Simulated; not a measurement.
# Photoemission and inverse photoemission of K₂LiAlF₆

K₂LiAlF₆ in the cubic space group Fm3̄m, with a = 7.842 Å. Computed with r²SCAN (a plane-wave cutoff of 500 eV and 6 × 6 × 6 k-points); the density of states was taken on 8 × 8 × 8 k-points. Each shell's density of states is weighted with its atomic cross section and its angular factor (unpolarised light, analyser at 60°) and broadened (Gaussian of 0.45 eV, Lorentzian of 0.2 eV growing by 0.08 eV per eV of depth). The inverse spectrum is the broadened density of empty states without matrix elements.

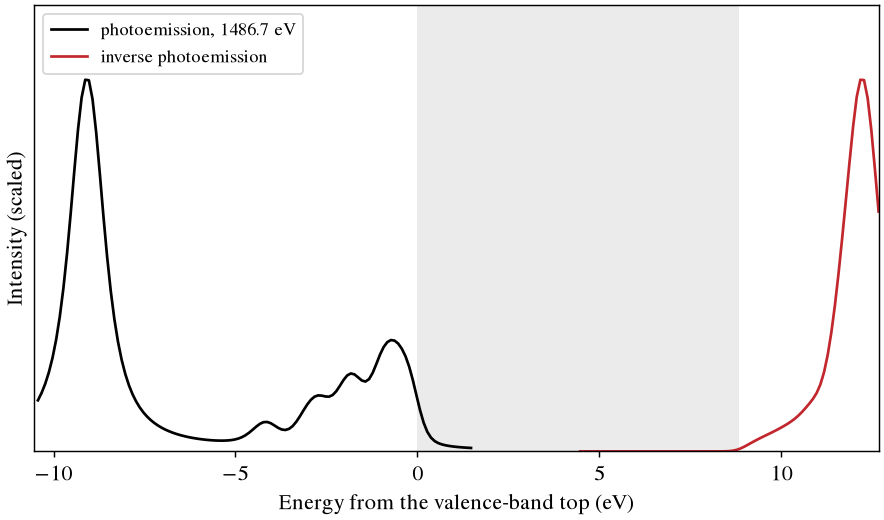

The levels leave a gap of 8.8 eV (shaded). Read at a tenth of each curve's maximum in the plot, the two spectra stand 10.4 eV apart: broadening carries the photoemission edge 0.1 eV into the gap and the inverse spectrum sets in 1.7 eV above the lowest empty state, since few states lie there. By the density of states the highest filled states are F 2p alone; the lowest empty ones are a mix of K 4s (51 %), F 2s (19 %) and Li 2s (14 %). Weighted with their cross sections, the filled states in the plot are mostly K 3p (67 %) with F 2p (30 %).

r²SCAN as a rule gives too small a gap.

Run time: 32 s on 2 threads of Arm Neoverse V1, shared host (SCF, states at listed k-points, bands and DOS, r2SCAN, K2LiAlF6, 10 atoms, k-mesh 6×6×6, cutoff 500 eV, dense mesh 8×8×8).
